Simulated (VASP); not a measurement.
# Bands of CdO along high-symmetry lines, by element

Monteponite (CdO) (space group Fm3̄m, No. 225); a = 4.695 Å. Computed with PBE in VASP (a plane-wave cutoff of 460 eV and 8 × 8 × 8 k-points). The size of the dots shows how much of each state lies on each element, as shares of the weight projected on atoms.

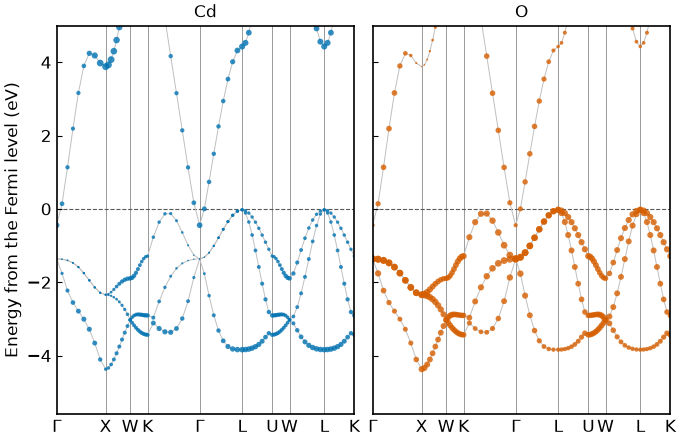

Within 0.3 eV of the Fermi level the states on these lines have 75 % of their weight on O and 25 % on Cd. Spin–orbit coupling isn't included.

The run (VASP, SCF and bands, PBE, CdO, 2 atoms, k-mesh 8×8×8, cutoff 460 eV) took 5.2 s on 4 MPI ranks of Intel Xeon Platinum 8559C (Emerald Rapids), shared host.
